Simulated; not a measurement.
# Hf₂Si seen along its three axes

Hf₂Si, tetragonal, space group I4/mcm (No. 140), with a = 6.511 Å and c = 5.144 Å. Cell and atoms were relaxed with PBEsol.

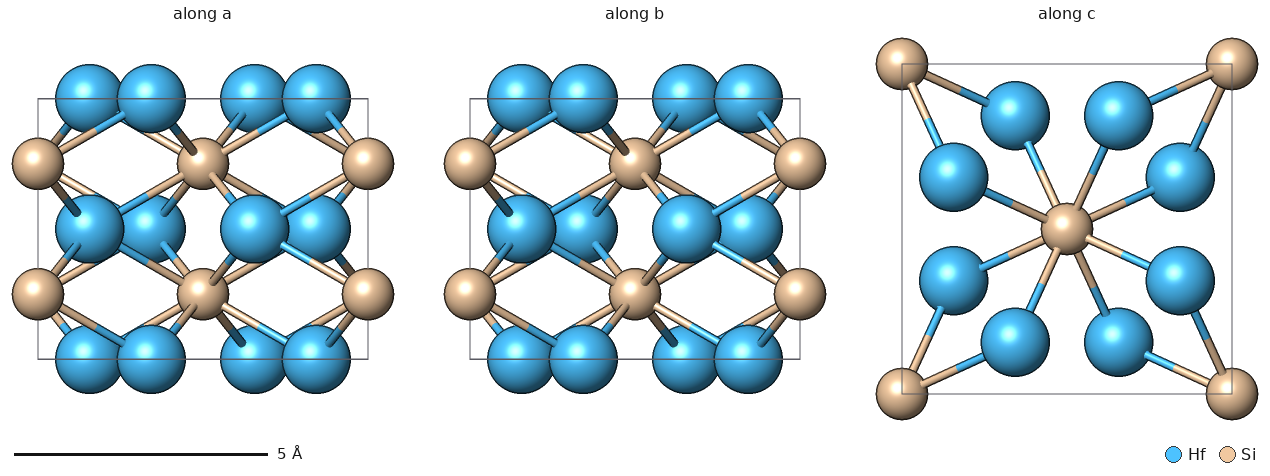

Down c the outline of the cell is a square, 6.51 Å on a side. The other two views show the cell's height c = 5.14 Å.

Atoms that lie behind one another merge in such a view: the 22 balls drawn show at 18 places down a, 18 places down b and 13 places down c.

Whether Hf₂Si takes this structure at room conditions isn't tested here.

Cost of the run (cell relaxation, PBEsol, Hf2Si, 6 atoms, k-mesh 10×10×10, cutoff 420 eV): 9.2 min of wall time on 1 thread of Arm Neoverse N1, shared host.
